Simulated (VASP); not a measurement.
# Band structure of YCrO₄ by spin

YCrO₄, tetragonal, space group I4₁/amd (No. 141), a = 7.111 Å and c = 6.208 Å. A PBEsol+U calculation by VASP (4 × 4 × 4 k-points). The cell of 12 atoms carries a moment of 2.00 μB. Zero is the Fermi level, the same for both spins.

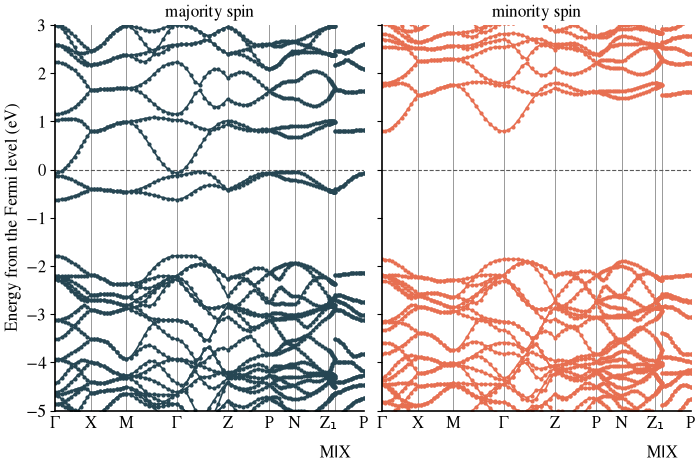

One majority band crosses the Fermi level. The minority spin has a gap of 2.65 eV at the Fermi level on these lines, from −1.86 to 0.79 eV. So on these lines only one spin has states at the Fermi level, the mark of a half-metal. The bands are those of this one magnetic state; whether another order of the moments lies lower isn't tested here.

Measured cost: 6.6 min on 8 MPI ranks of Intel Xeon 6975P-C (Granite Rapids), shared host (VASP, SCF and bands, PBEsol+U, spin-polarised, YCrO4, 12 atoms, k-mesh 4×4×4, cutoff 520 eV).
